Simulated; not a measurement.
Single-point calculation, with input and output: C$_{2}$H$_{2}$

C$_{2}$H$_{2}$, computed with RKS B3LYP-D4/6-31G.

The geometry is one partner of a complex, in the basis of both. The input adds 5 ghost centres (basis functions without nuclei or electrons, not drawn) at the places of a partner molecule, so the energy is that in the basis of the pair. The geometry comes from this level: PBE0-D4/def2-TZVP.

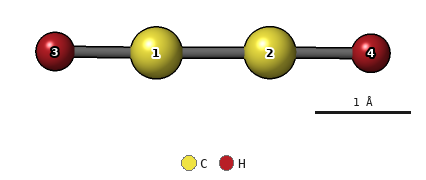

Figure 1. The input geometry (ball-and-stick view, seen at a tilt; atoms are numbered from 1 in the order of the input).

## The input
```yaml
crystal:
  periodic: [false, false, false]
  atoms:
    - {symbol: C, position_ang: [-0.063551, -0.002106, -1.815328]}
    - {symbol: C, position_ang: [0.998153, -0.096667, -2.361561]}
    - {symbol: H, position_ang: [-1.002017, 0.081646, -1.313863]}
    - {symbol: H, position_ang: [1.937860, -0.180521, -2.855187]}
basis:
  gaussian:
    orbitals: 6-31G
    ghost_atoms:
      - {symbol: C, position_ang: [-0.230077, 0.025325, 1.704305]}
      - {symbol: Cl, position_ang: [-1.949841, 0.196581, 1.293398]}
      - {symbol: H, position_ang: [0.320439, 0.835180, 1.232136]}
      - {symbol: H, position_ang: [0.120579, -0.933239, 1.330083]}
      - {symbol: H, position_ang: [-0.131443, 0.073803, 2.786015]}
hamiltonian: {xc: {name: B3LYP}, dispersion: d4}
```

Hardware: 4 threads of Intel Xeon, 15 GiB of memory available, shared host.

Launched with:
```bash
dft run in.yaml --threads 4 --pin off --events-out ev --progress --plain --max-ram 9574MiB
```

## What the program printed
```
Functional definition: B3LYP
  name "B3LYP"
  cite "Stephens, Devlin, Chabalowski & Frisch, J. Phys. Chem. 98, 11623 (1994) doi:10.1021/j100096a001"
  cite "Becke, Phys. Rev. A 38, 3098 (1988) doi:10.1103/PhysRevA.38.3098"
  cite "Lee, Yang & Parr, Phys. Rev. B 37, 785 (1988) doi:10.1103/PhysRevB.37.785"
  cite "Vosko, Wilk & Nusair, Can. J. Phys. 58, 1200 (1980) doi:10.1139/p80-159"
  parameter a0 = 0.2
  parameter ax = 0.72
  parameter ac = 0.81
  exchange = (1 - a0 - ax)*slater_x + ax*b88_x + a0*exact_x
  correlation = (1 - ac)*vwn_rpa_c + ac*lyp_c
600 factors; integrals over basis functions are off by at most 8.6e-4 eV
mean field evaluation 1: about -2101.3004 eV, gradient 2.9e1 eV
mean field evaluation 2: about -2102.0423 eV, gradient 2.5e1 eV
mean field evaluation 4: about -2103.7751 eV, gradient 3.5e-1 eV
mean field evaluation 8: about -2103.7741 eV, gradient 1.8e-3 eV
mean field -2103.77410543 eV, -77.3122723854 hartree, gradient 3.7e-5 eV, S^2 0.000000; 0 other end points of the search recorded, 0 dependent functions left out
reference -2103.77428593 eV, -77.3122790186 hartree; 7, 7 occupied and 43, 43 virtual orbitals, 600 factors
Total energy: -2103.82224433 eV, -77.3140414571 hartree
```

## Results in brief

- outcome: converged
- total energy: −2103.8222 eV
- mean-field energy: −2103.7743 eV
- dispersion energy: −0.0480 eV
- SCF solution under orbital rotations: stable
- peak memory: 0.47 GiB

Run time: the B3LYP-D4/6-31G run behind this (4 atoms in its input) took 0.3 s of wall time on 4 threads of Intel Xeon Platinum 8488C. The machine was shared with other jobs. The program was a development build.
